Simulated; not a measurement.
# Bands of ZrNBr along high-symmetry lines

A single layer of ZrNBr with a hexagonal cell, 6.6 Å from its lowest to its highest nuclei; a = 3.635 Å in the plane. The bands below were calculated with the PBE functional (a plane-wave cutoff of 420 eV and 6 × 6 × 1 k-points). Dots are the computed points. Zero is the top of the valence band.

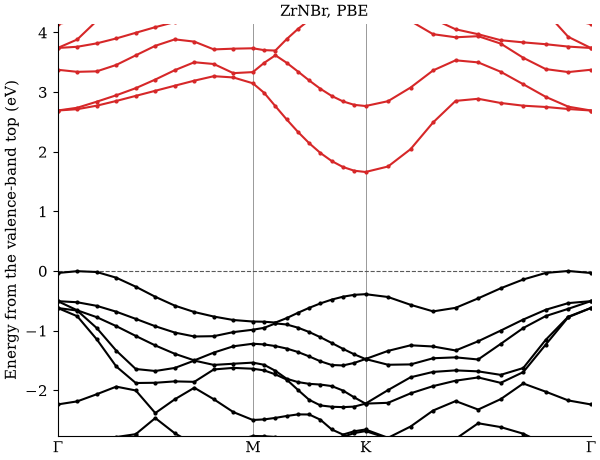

Along this path the valence-band top lies between Γ and K (about 10 % of the way from Γ) and the conduction-band bottom at K. That makes an indirect gap of 1.66 eV. Vertical transitions start at 2.05 eV, at K. Another maximum, between Γ and M (about 10 % of the way from Γ), lies only 4 meV lower. Gaps from PBE tend to fall short of measured ones, often by a third or more. The run leaves out spin–orbit coupling, which splits some of these bands by up to a few tenths of an eV.

Run time: 5.1 s on 4 threads of Arm Neoverse V1, shared host (SCF and bands, PBE, ZrBrN, 6 atoms, k-mesh 6×6×1, cutoff 420 eV).
